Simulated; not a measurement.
**Single-point calculation of MoTe2**

The run: single-point calculation of MoTe2 (P2₁/m, 6 atoms in the cell). Method and program: DFT r2SCAN, scalar-relativistic, plane waves, PAW, no spin polarisation.

The structure derives from a Materials Project entry. Figures and captions count atoms from 1; the log counts them from 0 in places.

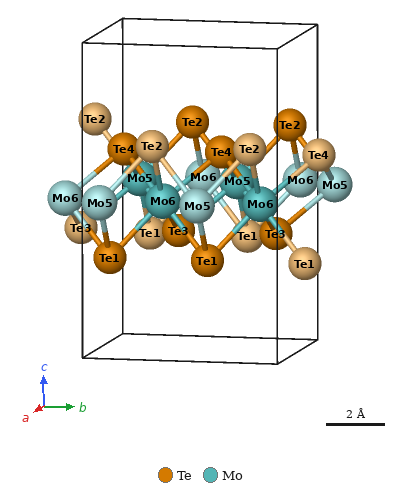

The input geometry (ball-and-stick view of the 1 × 2 repeat of the cell, with the vacuum cut short, seen slightly off an axis; neighbours outside the cell are drawn fainter; atoms are numbered from 1 in the order of the input). An atom can appear more than once, as a periodic image.

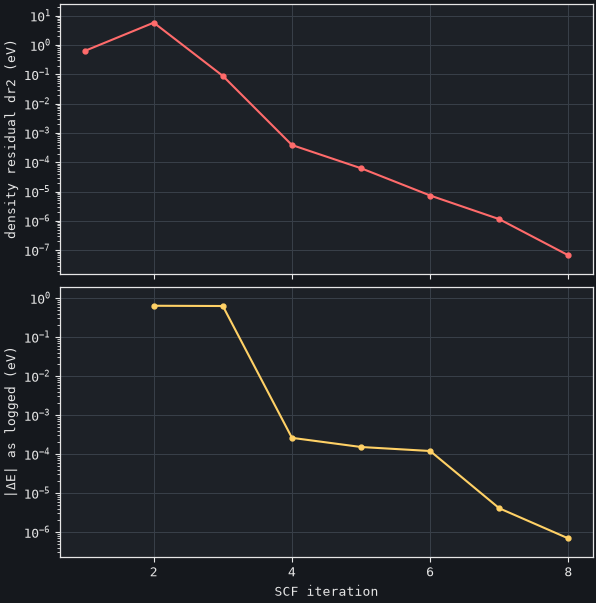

Convergence of the self-consistent field: density residual dr2 and size of the energy change against the SCF iteration. The residual comes down, with one marked jump up, by a factor of about 9, at step 2.

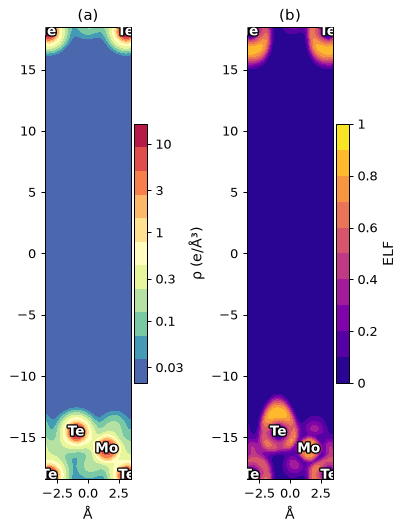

(a) valence charge density (pseudo); (b) electron localisation function on the (010) plane of the conventional cell. The section cuts through Te and Mo sites. Te–Mo (2.71 Å): the density is about 0.44 e/Å³ at the midpoint; the ELF is about 0.45 at the midpoint. Te–Mo (2.83 Å): ρ is about 0.4 e/Å³ halfway; the ELF peaks at about 0.75 between the atoms, which marks localised, shared-pair bonding. The density dies away to nearly zero in the voids. The strong features right at Mo lie inside the PAW spheres (semicore, d or f shells) and say nothing about bonding. Core electrons are frozen (PAW), so the fields are smoothed inside the atomic spheres.

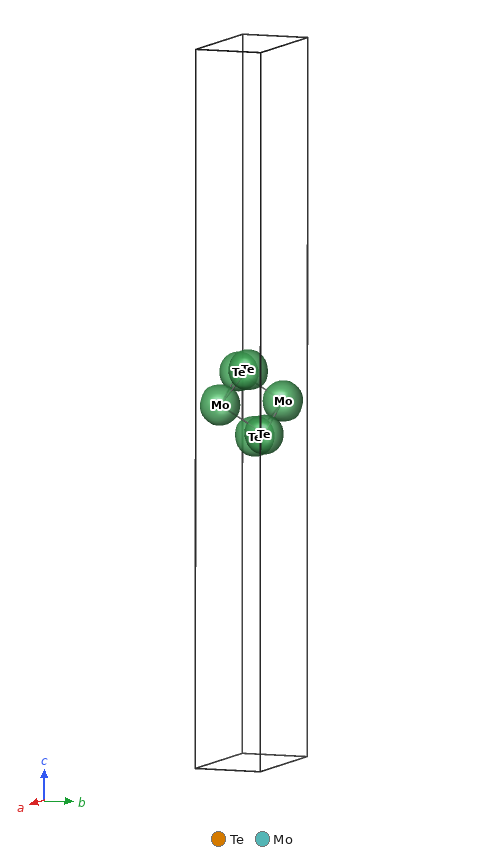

Isosurface of the valence charge density (pseudo) at 0.6 e/Å³ (green), seen slightly off an axis. Sticks mark near contacts. The outline is the cell set on symmetry axes. At this value the density breaks into separate islands; it holds about 70 % of the electrons treated as valence (semicore included). It is pinched off along the Te–Mo (2.69 Å) and Te–Mo (2.82 Å) contacts. On the grid the lowest density along these lines, outside the cores, is 0.46 e/Å³ (Te–Mo, 2.69 Å) and 0.38 e/Å³ (Te–Mo, 2.82 Å).

The input and output of the run follow.

Input:
```yaml
crystal:
  lattice:
    - [-6.3446635049, 0.0, 0.0001421185]
    - [0.0, -3.4849072951, 0.0]
    - [-0.0863210034, 0.0, 36.1771780098]
  atoms:
    - { symbol: Te, position: [0.9213061317, 0.25, 0.4433357372] }
    - { symbol: Te, position: [0.0786938683, 0.75, 0.5566642628] }
    - { symbol: Te, position: [0.4291709198, 0.75, 0.4593432103] }
    - { symbol: Te, position: [0.5708290802, 0.25, 0.5406567897] }
    - { symbol: Mo, position: [0.1804885163, 0.25, 0.5027031378] }
    - { symbol: Mo, position: [0.8195114837, 0.75, 0.4972968622] }
basis:
  ecutwfc: 500
kpoints:
  mp_grid: { grid: [8, 13, 2] }
hamiltonian:
  xc: r2scan
scf:
  occupations: { method: gaussian, width: 0.15 }
output:
  forces: true
  stress: true
  eigenvalues: true
  write_density: true
  write_potential: true
  elf: true
  volumetric_format: npy
```

Run as:
```bash
dft run input.yaml --threads 2 --pin off --max-ram 5120MiB --backend cpu --events-out ev --progress --plain --runs-dir out
```

The program's output:
```
Engine: dft, x86_64-unknown-linux-gnu
Pseudopotentials: kind: paw
Pseudopotential: Te, paw, valence charge 16, recommended cutoff 500 eV (meta_gga), Te.paw
Pseudopotential: Mo, paw, valence charge 14, recommended cutoff 500 eV (meta_gga), Mo.paw
Functional definition: r2SCAN
  parameter k0 = 0.174
  parameter k1 = 0.065
  parameter a1 = 4.9479
  exchange = r2scan_x(k0 = k0, k1 = k1, a1 = a1)
  correlation = r2scan_c
Crystal: 6 atoms, lattice volume = 799.898 Å³
Basis set: ecut = 500 eV, 20297 PW (Γ), exchange–correlation on 192×108×1080 points (64 copies of the dense FFT grid, shifted against one another)
Bands: 56, of which v1, the nominal top of the filled ones, is band 46 counted from 1 (45 counted from 0)
Symmetry: 4 space group operations
Space group: P21/m (ITA 11), of the structure as read, at distance tolerance 9.3e-5 Å
k-points: 70 of 208
Non-local potential: Te, projectors of the file, l = 0: 2, l = 1: 2, l = 2: 2, l = 3: 2
Non-local potential: Mo, projectors of the file, l = 0: 3, l = 1: 2, l = 2: 2, l = 3: 1
PAW form: soft (Blöchl's): semilocal exchange-correlation on the pseudo side does not see the compensation charge
PAW frozen core: Te, regenerated for the run's functional (the file was generated under x = pbe(κ = 0.804, μ = 0.2195149727645171), c = pbe(β = 0.06672455060314922))
PAW frozen core: Mo, regenerated for the run's functional (the file was generated under x = pbe(κ = 0.804, μ = 0.2195149727645171), c = pbe(β = 0.06672455060314922))
PAW one-centre angular grid: Te, 590 points (default); XC on 160 Gauss nodes
PAW one-centre angular grid: Mo, 590 points (default); XC on 160 Gauss nodes
Initial density: superposition of atomic densities (neutral atoms: chi_scale 0, normalization atom), corrected by the library's trained network
Initial wavefunctions: pseudopotential atomic-orbital guess
Functional: x = r2scan, c = r2scan; τ floored in thin density (d = 2e-4 eV/Å³)
SCF iter   1: F=—  HF=-37916.122716 eV  |F-HF|=—  |Δ(HF+E_count)|=         —  Δρ=5.24e-3  dr2=6.30e-1  dr2_τ=6.40e-2  ethr=1.77e-3  ⟨swp⟩=10.6  Hψ=17963  notcnv=0
preconditioner: auto → LDOS  [metal: Δε(μ)=0.052 eV  Ē_g=7.607 eV  σ=0.150 eV  W_gap=0.19  n_scr=72 (ndim 8)  ℏωp=7.9 eV  f_vac=0.785  D(μ)=0.85/eV (n_scr^D=4)  β→1.0]
SCF iter   2: F=—  HF=-37916.759130 eV  |F-HF|=—  |Δ(HF+E_count)|=   6.36e-1  Δρ=1.35e-2  dr2=5.84e0  dr2_τ=2.50e-1  ethr=6.85e-4  ⟨swp⟩=4.6  Hψ=10588  notcnv=0  defer=140  recentre
SCF iter   3: F=—  HF=-37916.132871 eV  |F-HF|=—  |Δ(HF+E_count)|=   6.26e-1  Δρ=2.19e-3  dr2=8.88e-2  dr2_τ=5.48e-4  ethr=6.85e-4  ⟨swp⟩=4.0  Hψ=9367  notcnv=0  defer=140
SCF iter   4: F=—  HF=-37916.133132 eV  |F-HF|=—  |Δ(HF+E_count)|=   2.61e-4  Δρ=2.38e-4  dr2=3.89e-4  dr2_τ=2.91e-5  ethr=9.65e-5  ⟨swp⟩=2.0  Hψ=5044  notcnv=0  defer=140
SCF iter   5: F=—  HF=-37916.133283 eV  |F-HF|=—  |Δ(HF+E_count)|=   1.52e-4  Δρ=7.40e-5  dr2=6.28e-5  dr2_τ=3.24e-6  ethr=4.23e-7  ⟨swp⟩=3.0  Hψ=7858  notcnv=0  defer=140
SCF iter   6: F=—  HF=-37916.133163 eV  |F-HF|=—  |Δ(HF+E_count)|=   1.20e-4  Δρ=2.97e-5  dr2=7.38e-6  dr2_τ=2.98e-7  ethr=6.83e-8  ⟨swp⟩=2.0  Hψ=6858  notcnv=0  defer=140
SCF iter   7: F=—  HF=-37916.133167 eV  |F-HF|=—  |Δ(HF+E_count)|=   4.08e-6  Δρ=1.11e-5  dr2=1.15e-6  dr2_τ=6.95e-8  ethr=8.02e-9  ⟨swp⟩=3.8  Hψ=8200  notcnv=0  defer=140
SCF iter   8: F=-37916.133168 eV  HF=-37916.133168 eV  |F-HF|=1.30e-7  |Δ(HF+E_count)|=   6.88e-7  Δρ=3.46e-6  dr2=6.71e-8  dr2_τ=5.77e-9  ethr=1.09e-10  ⟨swp⟩=23.0  Hψ=35019  notcnv=0
SCF 1 converged in 8 iterations: F = -37916.133168 eV  dr2 = 6.71e-8
  greatest PAW one-centre occupation: 0.997 electrons in one spin orbital (limit 2), on the Te atom at site 1 (counted from 0), in its partial waves of l = 2
WARN: The output density's exchange-correlation potential varies sharply where the density is thin. Do not read a vacuum level from v_tot or v_xc, or from such a field of the output density. On a cell that repeats whose density bears no net charge and no dipole along the vacuum's axis use v_es (v_loc + v_h of the components); under efield.dipole_correction with no amplitude use v_es + v_field, which holds any external_charges[].barrier, or the levels of the report's work_function block, which leave it out; under a non-zero efield.amplitude the vacuum is tilted and has no level; on a cell that repeats and bears such a dipole with no correction it is tilted too, and efield.dipole_correction with no amplitude gives each side of its ramp a level where efield: is served; in a cell that repeats whose density bears a net charge (total_charge, or a fill off its count) it is curved and has none; of a slab under crystal.periodic whose density bears no net charge use v_es, which has a level on each side, short of where the two are joined; of another it falls or rises all the way out and has none; of a slab beside external_charges read slab_vacuum_level instead, which it has where they leave it neutral. The grid or the basis barely resolves most such structure, and the values can differ between equally converged runs; as a rule a tighter scf.convergence.dr2_threshold does not remove it. Where the density itself ripples (under the LDA too) a higher basis.ecutwfc lessens it. The files hold the spikes' plane waves up to the density's cutoff. Files: v_tot_of_output_density and the like, and their columns of v_z.tsv (output.write_potential); v_xc_of_output_density and the like, and their columns of v_comp_z.tsv (output.write_potential_components). Measured: with its Gaussian average of σ = 0.25 Å subtracted twice, the exchange-correlation potential is over 0.1 eV at 37119 of the grid points where the equally averaged density (valence and model cores) is under 1e-3 e/Å³, and 0.416 eV at the most among them, at an averaged density of 4.0e-10 e/Å³. The input density's (outcome.potential() and, of a run that writes arrays, v_tot and v_xc) is over 0.1 eV, so measured, at 1514 points of its own thin density, 0.324 eV at the most. See output.write_potential in the manual, Limitations
SCF converged after 8 iterations
Free energy (F): -37916.133168 eV
Harris-Foulkes:  -37916.133168 eV  (|F-HF|=1.30e-7)
Internal energy: -37916.123389 eV  (E = F + TS)
E sigma→0 (E₀):  -37916.128279 eV
Entropy (-TS):   -0.009779 eV (-1.630 meV/atom)
Fermi energy:    -1.469597 eV
--- Per-component energies (eV) ---
  E_band       = -2506.706582
  E_kinetic    = 1602.886338
  E_local      = -157328.428526  (includes V_loc(G=0)·N_el)
  E_nonlocal   = -954.674744
  E_hartree    = 78464.066682
  E_xc         = -817.479168
  E_vxc        = -958.864062  (∫ρ·V_xc dr)
  E_paw        = -25181.916337  (= ΣΔE_a)
  E_vpaw       = -1857.200136  (= ΣTr[D̂ρ^β])
  E_aug_tail   = -0.000142  (compensation charges beyond the density's cutoff)
  E_vtau       = 61.430847  (kinetic-family band-sum trace: ∫τ·v_τ [+ j·A + Jᵃ·Aᵃ] dr)
  E_ewald      = 66298.725493
  E_core_change = 0.697015  (= ΣΔE_core)
  E_smearing   = -0.009779  (= −TS)
  E_closure    = 0.000000  (closes the sum)
  Σ components = -37916.133168   (vs F -37916.133168, Δ=0.00e0)
--- Forces (eV/Å), atoms counted from 1 ---
  atom   1  Te    -0.00191023    -0.00000000    -0.00101983
  atom   2  Te     0.00191023     0.00000000     0.00101983
  atom   3  Te     0.00954570    -0.00000000     0.00262765
  atom   4  Te    -0.00954570     0.00000000    -0.00262765
  atom   5  Mo    -0.01620022    -0.00000000    -0.02770681
  atom   6  Mo     0.01620022     0.00000000     0.02770681
  max |Σ_I F_I| component: 0.00e0 eV/Å
--- Stress (GPa, compression-positive) ---
        0.007931      -0.000000      -0.004664
       -0.000000       0.000582       0.000000
       -0.004664       0.000000      -0.001865
  P = ⅓ Tr σ = 0.0022 GPa (0.022 kbar)
--- Band table (eV; the first three rows and the last of 70) ---
  k-point 0: bands = ["-64.5348", "-64.4680", "-39.3477", "-39.3360", "-39.3272", "-39.3261", "-39.2959", "-39.2866", "-39.2747", "-39.2554", "-39.2460", "-39.2421", "-39.1455", "-39.1417", "-39.1315", "-39.1286", "-39.0737", "-39.0611", "-39.0295", "-39.0191", "-39.0038", "-39.0001", "-38.0433", "-37.9514", "-37.9230", "-37.7762", "-37.7436", "-37.5885", "-14.8439", "-13.8241", "-12.9580", "-12.7207", "-7.3320", "-6.6829", "-6.3372", "-5.6014", "-4.3753", "-4.1442", "-4.0639", "-3.4782", "-3.2058", "-2.8770", "-2.5436", "-2.2038", "-1.8723", "-1.4038", "-0.7281", "-0.4312", "0.2914", "0.8028", "0.8065", "1.9445", "2.0146", "2.0222", "2.9265", "3.1584"]
  k-point 1: bands = ["-64.5348", "-64.4680", "-39.3477", "-39.3360", "-39.3272", "-39.3261", "-39.2959", "-39.2866", "-39.2747", "-39.2554", "-39.2460", "-39.2421", "-39.1455", "-39.1417", "-39.1315", "-39.1286", "-39.0737", "-39.0611", "-39.0295", "-39.0191", "-39.0038", "-39.0001", "-38.0433", "-37.9514", "-37.9230", "-37.7762", "-37.7436", "-37.5885", "-14.8439", "-13.8241", "-12.9580", "-12.7207", "-7.3320", "-6.6829", "-6.3372", "-5.6014", "-4.3753", "-4.1442", "-4.0639", "-3.4782", "-3.2058", "-2.8770", "-2.5436", "-2.2038", "-1.8723", "-1.4038", "-0.7281", "-0.4312", "0.2914", "0.8028", "0.8065", "1.9445", "2.0146", "2.0222", "2.9274", "3.1449"]
  k-point 2: bands = ["-64.5334", "-64.4686", "-39.3466", "-39.3346", "-39.3280", "-39.3263", "-39.2964", "-39.2873", "-39.2743", "-39.2555", "-39.2462", "-39.2423", "-39.1441", "-39.1404", "-39.1323", "-39.1294", "-39.0740", "-39.0618", "-39.0295", "-39.0192", "-39.0036", "-38.9999", "-38.0417", "-37.9596", "-37.9188", "-37.7844", "-37.7385", "-37.5888", "-14.7744", "-13.7801", "-12.9261", "-12.6757", "-7.2626", "-6.6066", "-6.3115", "-5.5744", "-4.4605", "-4.2398", "-4.1275", "-3.5705", "-3.2179", "-2.8618", "-2.5813", "-2.3577", "-1.8936", "-1.4759", "-1.1951", "-0.1424", "0.4101", "0.5825", "0.7904", "1.4824", "1.7190", "2.0136", "3.0284", "3.2382"]
  k-point 69: bands = ["-64.4996", "-64.4916", "-39.3443", "-39.3434", "-39.3131", "-39.3119", "-39.3031", "-39.3012", "-39.2643", "-39.2620", "-39.2475", "-39.2465", "-39.1423", "-39.1415", "-39.1196", "-39.1192", "-39.0766", "-39.0750", "-39.0247", "-39.0235", "-38.9988", "-38.9982", "-38.0819", "-38.0795", "-37.8398", "-37.8305", "-37.6596", "-37.6401", "-12.8237", "-12.7953", "-12.4563", "-12.2633", "-7.4810", "-7.3284", "-6.4418", "-6.2459", "-5.0763", "-5.0204", "-4.1895", "-4.1158", "-3.9161", "-3.7076", "-3.3710", "-3.3333", "-2.5036", "-2.4377", "-0.3580", "-0.2318", "0.3800", "0.6149", "0.8238", "1.1317", "1.9916", "2.0715", "3.3866", "3.6126"]
```

Summary:

| quantity | value |
| --- | --- |
| outcome | converged |
| space group (tolerance 0.01 Å) | P2₁/m (11) |
| electrons treated | 92 |
| free energy | −37916.1332 eV |
| Fermi energy | −1.470 eV |
| gap on the k-point mesh | none (metallic) |
| pressure | 0.00 GPa |
| largest force (length of the vector) | 0.032 eV/Å |
| hardware | 2 threads of Intel Xeon @ 2.90GHz (Ice Lake), 192 GiB of memory available, shared host |
| wall time | 3.9 min (CPU time 7.7 min) |
| peak memory | 3.8 GiB |

Warnings of the run: the exchange-correlation potential is rough where the density is thin.
